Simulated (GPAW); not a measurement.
# Magnetic state of EuCd2Sb2 from several starts, part 2 of 2

Wanted: the moments of EuCd2Sb2 and the energy of each order that was tried.

GPAW 26.7.0; PBE with U = 6 eV on Eu f; plane waves with GPAW's PAW setups, scalar-relativistic.

So far. Step 2 (Start 1: ferro +): After 12 cycles the largest moment stands at 6.80 μB.

### 3. Order 2, typed as antiferro q=(0,1/2,0) +-

Another pattern of signs weighs the neighbour shells otherwise.

This order needs a doubled cell of 10 atoms. Its mesh is chosen so that both cells sample the same points.

File order2.py:

```python
import json
import numpy as np
from ase import Atoms
from ase.parallel import paropen, parprint
from gpaw import GPAW

atoms = Atoms(['Eu', 'Eu', 'Cd', 'Cd', 'Cd', 'Cd', 'Sb', 'Sb', 'Sb', 'Sb'],
    cell=[[4.74392158, 0.0, 0.0],
         [-4.74392158, 8.21671321, 0.0],
         [0.0, 0.0, 7.70451817]],
    scaled_positions=[[0.0, 0.0, 0.0],
         [0.0, 0.5, 0.0],
         [0.66666667, 0.16666666, 0.36530419],
         [0.66666667, 0.66666667, 0.36530419],
         [0.33333333, 0.33333334, 0.63469581],
         [0.33333333, 0.83333334, 0.63469581],
         [0.66666667, 0.16666666, 0.75441209],
         [0.66666667, 0.66666667, 0.75441209],
         [0.33333333, 0.33333334, 0.24558791],
         [0.33333333, 0.83333334, 0.24558791]],
    pbc=True,
    magmoms=[7.0, -7.0, 0.0, 0.0, 0.0, 0.0, 0.0, 0.0, 0.0, 0.0])
atoms.calc = GPAW(mode={'name': 'pw', 'ecut': 700},
    xc='PBE',
    kpts={'size': (8, 4, 4), 'gamma': True},
    occupations={'name': 'fermi-dirac', 'width': 0.05},
    convergence={'density': 1e-05, 'energy': 1e-05},
    maxiter=200,
    setups={'Eu': ':f,6.0'},
    symmetry={'tolerance': 1e-4},
    txt='order2.txt')
e = atoms.get_potential_energy(force_consistent=True)
res = {'free_energy': e, 'energy_sigma0': atoms.get_potential_energy(), 'fermi_energy': atoms.calc.get_fermi_level()}
res['moments'] = atoms.get_magnetic_moments().tolist()
res['total'] = atoms.get_magnetic_moment()
parprint('site moments (muB):', np.round(res['moments'], 3))
parprint(f"total moment: {res['total']:.3f} muB")
parprint(f'free energy: {e:.6f} eV')
atoms.calc.write('order2.gpw')
with paropen('results.json', 'w') as f:
    json.dump(res, f)
```

Command:

```console
> OMP_NUM_THREADS=1 mpirun -n 4 gpaw python order2.py > order2.log
```

Log:

```text
site moments (muB): [ 6.807e+00 -6.807e+00  2.000e-03 -2.000e-03 -2.000e-03  2.000e-03
 -2.000e-03  2.000e-03  2.000e-03 -2.000e-03]
total moment: -0.000 muB
free energy: -46.296631 eV

--- order2.txt ---
Input parameters:
  mode=PW(ecut=700),
  convergence={'density': 1e-05, 'energy': 1e-05},
  kpts=MonkhorstPack(size=(8, 4, 4), gamma=True),
  maxiter=200,
  occupations=Occupations(name='fermi-dirac', width=0.05),
  setups={'Eu': ':f,6.0'},
  symmetry=Symmetry(tolerance=0.0001),
  xc=XC(name='PBE')

Diagonalizing LCAO Hamiltonian
Converting LCAO to pw mode

            Cd  Sb

                   Sb
               Cdd
            Sb

               Sb  Cd

          Eu

             Eu

Atoms  # Å, Bohr magnetons
|   | symbol |         x |        y |        z |    initial magnetic moments |
|---|--------|-----------|----------|----------|-----------------------------|
| 0 |     Eu |  0.000000 | 0.000000 | 0.000000 | ( 0.0000,  0.0000,  7.0000) |
| 1 |     Eu | -2.371961 | 4.108357 | 0.000000 | ( 0.0000,  0.0000, -7.0000) |
| 2 |     Cd |  2.371961 | 1.369452 | 2.814493 | ( 0.0000,  0.0000,  0.0000) |
| 3 |     Cd |  0.000000 | 5.477809 | 2.814493 | ( 0.0000,  0.0000,  0.0000) |
| 4 |     Cd | -0.000000 | 2.738904 | 4.890025 | ( 0.0000,  0.0000,  0.0000) |
| 5 |     Cd | -2.371961 | 6.847261 | 4.890025 | ( 0.0000,  0.0000,  0.0000) |
| 6 |     Sb |  2.371961 | 1.369452 | 5.812382 | ( 0.0000,  0.0000,  0.0000) |
| 7 |     Sb |  0.000000 | 5.477809 | 5.812382 | ( 0.0000,  0.0000,  0.0000) |
| 8 |     Sb | -0.000000 | 2.738904 | 1.892137 | ( 0.0000,  0.0000,  0.0000) |
| 9 |     Sb | -2.371961 | 6.847261 | 1.892137 | ( 0.0000,  0.0000,  0.0000) |

Unit cell  # Å
| periodic |         x |        y |        z |  lengths |     angles |
|----------|-----------|----------|----------|----------|------------|
|      yes |  4.743922 | 0.000000 | 0.000000 | 4.743922 |  90.000000 |
|      yes | -4.743922 | 8.216713 | 0.000000 | 9.487843 |  90.000000 |
|      yes |  0.000000 | 0.000000 | 7.704518 | 7.704518 | 120.000000 |

Number of symmetries: 2

BZ-sampling:
  Number of BZ points: 128
  Number of IBZ points: 68

  Monkhorst-Pack size: [8, 4, 4]
  Monkhorst-Pack shift: [0.0625, 0.125, 0.125]

Plane wave coefficients: 12688
Cutoff: 700.0 eV

Spin-components: 2 (collinear spins)
Bands:           90
Projectors:      64
Spin-degeneracy: 1
Datatype:        complex128

Parallelization:
  kpt:    4
  domain: 1
  band:   1

Density:
  Valence electrons: 142.0
  Components: 2
  Grid points: [30 60 48]
  Charge: 0.0  # |e|

Potential:
  Grid points: [30 60 48]

[... setups left out ...]
Reference energy: -1903980.329561  # eV

eigensolver:
  PPCG
  Converge bands: occupied
  niter=2

density mixing:
  MSR1-Mixer
  Pratt-step length: 0.05
  Maximum mixing coefficient: 0.75
  Old densities: 10
  SVD Regularization: 0.005
  Good broyden scale: 1.0
  Trust region scale: 1.0
  Backstep threshold: 4.0
  History deletion threshold: 6.0
  Fourier metric: weight=20.0, sigma=0.015

occupation numbers:
  Fermi-Dirac:
    width: 0.0500  # eV

poisson solver:
  ecut: 5600.0  # eV

xc functional:
  name: PBE with 2 nearest neighbor stencil

convergence criteria:
- Maximum integral of absolute [dens]ity change: 1e-05 electrons / valence electron
- Maximum [total energy] change in last 3 cyles: 1e-05 eV / valence electron
- Maximum integral of absolute [eigenst]ate change: 4e-08 eV^2 / valence electron
maximum number of iterations: 200

SCF iterations
|iter     |      energy | eigst |  dens |  magmom |
|---------|-------------|-------|-------|---------|
|iter:   1|       0s |  -47.952437 | +0.79 |       |  +0.0000|
|iter:   2|      75s |  -47.511096 | -0.49 | -1.32 |  +0.0000|
|iter:   3|     149s |  -46.299700 | -0.48 | -1.38 |  -0.0000|
|iter:   4|     229s |  -46.278972 | -1.19 | -1.76 |  -0.0000|
|iter:   5|     301s |  -46.292832 | -2.03 | -2.16 |  -0.0000|
|iter:   6|     373s |  -46.294449 | -2.55 | -2.84 |  -0.0000|
|iter:   7|     445s |  -46.294731 | -3.12 | -3.49 |  -0.0000|
|iter:   8|     517s |  -46.294810c| -3.57 | -3.81 |  -0.0000|
|iter:   9|     588s |  -46.294844c| -4.05 | -4.05 |  +0.0000|
|iter:  10|     659s |  -46.294853c| -4.42 | -4.56 |  -0.0000|
|iter:  11|     731s |  -46.294858c| -4.87 | -4.88 |  +0.0000|
|iter:  12|     812s |  -46.294860c| -5.21 | -5.10c|  -0.0000|
|iter:  13|     883s |  -46.294860c| -5.65 | -5.28c|  +0.0000|
|iter:  14|     955s |  -46.294861c| -5.99 | -5.66c|  -0.0000|
|iter:  15|    1027s |  -46.294861c| -6.44 | -6.02c|  +0.0000|
|iter:  16|    1099s |  -46.294861c| -6.77 | -6.08c|  -0.0000|
|iter:  17|    1158s |  -46.294861c| -7.25 | -6.42c|  +0.0000|
|iter:  18|    1212s |  -46.294861c| -7.61c| -6.55c|  -0.0000|

Converged in 18 steps
Energy contributions relative to reference atoms: (reference = -1903980.329561)

Energy contributions:
  Kinetic:         113.290808
  Coulomb:         -95.987850
  Zero:             -0.070458
  External:          0.000000
  Xc:              -63.525590
  Entropy:          -0.003541
  Spinorbit:         0.000000
  ----------------------------
  Free energy:     -46.296631
  Extrapolated:    -46.294861

dipole moment: (-25.980065, -44.998871, -84.387591)  # |e|*Ang

Total magnetic moment: (0.000000, 0.000000, -0.000000)

Local magnetic moments
|        x |        y |         z |
|----------|----------|-----------|
| 0.000000 | 0.000000 |  6.806674 |  # Eu   0
| 0.000000 | 0.000000 | -6.806674 |  # Eu   1
| 0.000000 | 0.000000 |  0.001773 |  # Cd   2
| 0.000000 | 0.000000 | -0.001773 |  # Cd   3
| 0.000000 | 0.000000 | -0.001773 |  # Cd   4
| 0.000000 | 0.000000 |  0.001773 |  # Cd   5
| 0.000000 | 0.000000 | -0.001813 |  # Sb   6
| 0.000000 | 0.000000 |  0.001813 |  # Sb   7
| 0.000000 | 0.000000 |  0.001813 |  # Sb   8
| 0.000000 | 0.000000 | -0.001813 |  # Sb   9

Fermi level: 6.400
Eigenvalues  # (at kpt = [0.000, 0.000, 0.000])
| band index |      eig [eV] | occ [0-1] |      eig [eV] | occ [0-1] |
|------------|---------------|-----------|---------------|-----------|
|          0 |       -33.996 |     1.000 |       -33.996 |     1.000 |
|        ... |               |           |               |           |
|         61 |         4.708 |     1.000 |         4.708 |     1.000 |
|         62 |         4.722 |     1.000 |         4.722 |     1.000 |
|         63 |         4.723 |     1.000 |         4.723 |     1.000 |
|         64 |         4.818 |     1.000 |         4.818 |     1.000 |
|         65 |         4.937 |     1.000 |         4.937 |     1.000 |
|         66 |         4.980 |     1.000 |         4.980 |     1.000 |
|         67 |         5.009 |     1.000 |         5.009 |     1.000 |
|         68 |         6.159 |     0.992 |         6.159 |     0.992 |
|         69 |         6.449 |     0.275 |         6.449 |     0.275 |
|         70 |         6.450 |     0.270 |         6.450 |     0.270 |
|         71 |         6.700 |     0.002 |         6.700 |     0.002 |
|         72 |         6.780 |     0.001 |         6.780 |     0.001 |
|         73 |         6.991 |     0.000 |         6.991 |     0.000 |
|         74 |         8.243 |     0.000 |         8.243 |     0.000 |
|         75 |         8.412 |     0.000 |         8.412 |     0.000 |
|         76 |         8.475 |     0.000 |         8.475 |     0.000 |
|        ... |               |           |               |           |
|         89 |        11.334 |     0.000 |        11.334 |     0.000 |

No gap
No difference between direct/indirect transitions
```

Wall time 22 min (4 MPI ranks of Intel Xeon Platinum 8259CL at 2.50GHz (Skylake/Cascade Lake), shared host); peak memory 4.6 GiB.

Spin moment in the augmentation sphere by atom:

```
atom  spin moment in the augmentation sphere (μB)
 Eu1                                         6.81
 Eu2                                        -6.81
 Cd3                                         0.00
 Cd4                                         0.00
 Cd5                                         0.00
 Cd6                                         0.00
 Sb7                                         0.00
 Sb8                                         0.00
 Sb9                                         0.00
Sb10                                         0.00
```

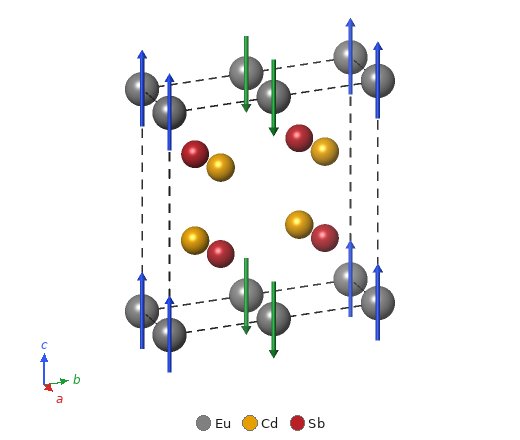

Spin moment in the augmentation sphere as arrows, the longest 6.81 μB. Up and down stand for the sign. Arrows give size and sign along the axis of quantisation, drawn up and down the page. The two directions have two colours. Some periodic images of atoms are drawn too.

Numbers from this step:

```
magnetization : 0 μB
final state   : antiferromagnetic
```

It lies level with the first start, and its largest moment is 6.81 μB against 6.80 μB.

### 4. Order 3, typed as no spin polarisation

This run holds no moments, which gives a state to set the others against.

File nospin.py:

```python
import json
import numpy as np
from ase import Atoms
from ase.parallel import paropen, parprint
from gpaw import GPAW

atoms = Atoms(['Eu', 'Cd', 'Cd', 'Sb', 'Sb'],
    cell=[[4.74392158, 0.0, 0.0],
         [-2.37196079, 4.10835661, 0.0],
         [0.0, 0.0, 7.70451817]],
    scaled_positions=[[0.0, 0.0, 0.0],
         [0.66666667, 0.33333333, 0.36530419],
         [0.33333333, 0.66666667, 0.63469581],
         [0.66666667, 0.33333333, 0.75441209],
         [0.33333333, 0.66666667, 0.24558791]],
    pbc=True)
atoms.calc = GPAW(mode={'name': 'pw', 'ecut': 700},
    xc='PBE',
    kpts={'size': (8, 8, 4), 'gamma': True},
    occupations={'name': 'fermi-dirac', 'width': 0.05},
    convergence={'density': 1e-05, 'energy': 1e-05},
    maxiter=200,
    setups={'Eu': ':f,6.0'},
    symmetry={'tolerance': 1e-4},
    txt='nospin.txt')
e = atoms.get_potential_energy(force_consistent=True)
res = {'free_energy': e, 'energy_sigma0': atoms.get_potential_energy(), 'fermi_energy': atoms.calc.get_fermi_level()}
parprint(f'free energy: {e:.6f} eV')
atoms.calc.write('nospin.gpw')
with paropen('results.json', 'w') as f:
    json.dump(res, f)
```

Command:

```console
> OMP_NUM_THREADS=1 mpirun -n 4 gpaw python nospin.py > nospin.log
```

Log:

```text
AssertionError: {'density': np.True_, 'energy': np.True_, 'eigenstates': True}

--- nospin.txt ---
Input parameters:
  mode=PW(ecut=700),
  convergence={'density': 1e-05, 'energy': 1e-05},
  kpts=MonkhorstPack(size=(8, 8, 4), gamma=True),
  maxiter=200,
  occupations=Occupations(name='fermi-dirac', width=0.05),
  setups={'Eu': ':f,6.0'},
  symmetry=Symmetry(tolerance=0.0001),
  xc=XC(name='PBE')

Diagonalizing LCAO Hamiltonian
Converting LCAO to pw mode

              Sb
         Cd

         Sb   Cd

       Eu

Atoms  # Å, Bohr magnetons
[...]
|iter:   9|      39s |  -10.450608 | -2.15 | -1.71 |
|iter:  10|      44s |  -11.184978 | -2.58 | -1.94 |
[... 48 iterations left out ...]
|iter:  59|     285s |  -11.978421c| -6.17 | -5.14c|
|iter:  60|     290s |  -11.978426c| -7.32 | -5.25c|
|iter:  61|     296s |  -11.978434c| -6.08 | -5.06c|
|iter:  62|     301s |  -11.978778c| -6.10 | -4.82 |
|iter:  63|     306s |  -11.979321 | -6.51 | -5.34c|
|iter:  64|     310s |  -11.978532 | -6.64 | -5.67c|
|iter:  65|     315s |  -11.978143 | -6.48 | -5.93c|
|iter:  66|     320s |  -11.979652 | -6.77 | -5.57c|
|iter:  67|     325s |  -11.977875 | -6.82 | -5.69c|
|iter:  68|     330s |  -11.978424 | -7.29 | -6.08c|
```

Elapsed: 5.9 min, on 4 MPI ranks; peak memory 1.3 GiB.

The run ended with an error.

The program's message: “AssertionError: {'density': np.True_, 'energy': np.True_, 'eigenstates': True}”

### 5. Energies of the orders

These are free energies at a smearing of 0.05 eV, so its entropy term is in the differences. They are divided by the number of seeded atoms, so that cells of unlike size compare. Wavevectors q in the names are fractions of the reciprocal vectors of the first run's cell.

Orders:

```
                   start        final state  typed order kept  energy over the lowest (meV a seeded atom)  largest site moment (μB)  net moment (μB a primitive cell)  mesh matched  CPU time (s)
                 ferro +      ferromagnetic               yes                                      0.0345                     6.804                             6.993           yes         528.6
antiferro q=(0,1/2,0) +-  antiferromagnetic               yes                                           0                     6.807                                 0           yes          5315
```

### 6. Summary of results

```json
{
 "lowest state found": "antiferromagnetic (typed antiferro q=(0,1/2,0) +-)",
 "largest site moment": "6.81 μB",
 "next state": "ferromagnetic, 0.0345 meV a seeded atom higher"
}
```

In words: The lowest state found is antiferromagnetic, reached from the start antiferro q=(0,1/2,0) +-, with moments up to 6.81 μB. The two lowest states lie so close that the mesh, the functional or spin–orbit coupling could swap them. 1 start gave no converged result and is missing from the ranking; where cut off, the energy had nearly settled, +11169.0 meV a seeded atom from the lowest. This is the lowest of 2 finished starts, no proof of the ground state. The f shell is half filled, so the spin-only picture is fair.

[Logs and program files are shortened in this print: banners, set-up blocks, solver, clock and traceback lines can be left out without a mark of their own.]

[Logs are printed without paths, hosts, clocks, repeated set-up lines and the standing remarks that a program may print on its own settings, such as how far it seeks lower states.]

[Hosts, paths, dates, database ids (printed as entryN), source tags and the programs' standing remarks are cut or masked in the printed files.]

[Where a cell is said to come from a database of computed structures, the database is the Materials Project.]
